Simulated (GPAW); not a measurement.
# Bands of CaAlSiH along high-symmetry lines

CaAlSiH, trigonal, space group P3m1 (No. 156), a = 4.143 Å and c = 4.698 Å. These bands were computed with LDA in GPAW (a plane-wave cutoff of 600 eV). Dots are the computed points. Zero is the top of the valence band.

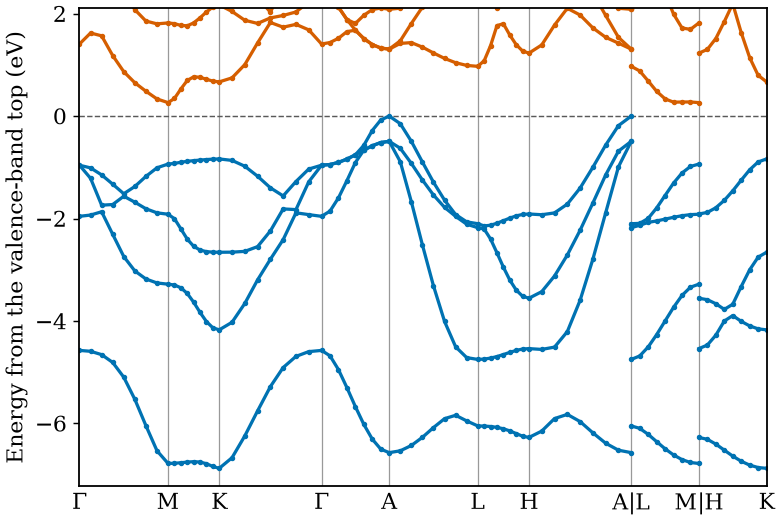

On the lines shown, the highest filled state is at A, the lowest empty one at M. That makes an indirect gap of 0.26 eV. Vertical transitions start at 1.20 eV, at M. Another minimum, between M and L (about 37 % of the way from M), lies only 9 meV higher. The top valence bands (4 of them) reach down to −6.9 eV. LDA as a rule gives too small a gap, so the measured one is probably larger. The structure is taken as given: this run doesn't tell whether it is the form that the compound takes at room conditions.

| point | highest filled (eV) | lowest empty (eV) | difference (eV) |
| --- | --- | --- | --- |
| Γ | −0.96 | 1.41 | 2.37 |
| M | −0.94 | 0.26 | 1.20 |
| K | −0.84 | 0.67 | 1.50 |
| A | 0.00 | 1.31 | 1.31 |
| L | −2.10 | 0.97 | 3.07 |
| H | −1.91 | 1.23 | 3.14 |

Measured cost of this study's runs, whether or not they are used above (GPAW, LDA, CaAlSiH, 4 atoms, cutoff 600 eV), all on 4 MPI ranks of Arm Neoverse V1, shared host:

| run | k-mesh | wall time |
| --- | --- | --- |
| SCF | 6×6×6 | 12 s |
| bands | – | 21 s |

Each time is that of one step. Some steps read the files of earlier runs, which need not all be listed here.
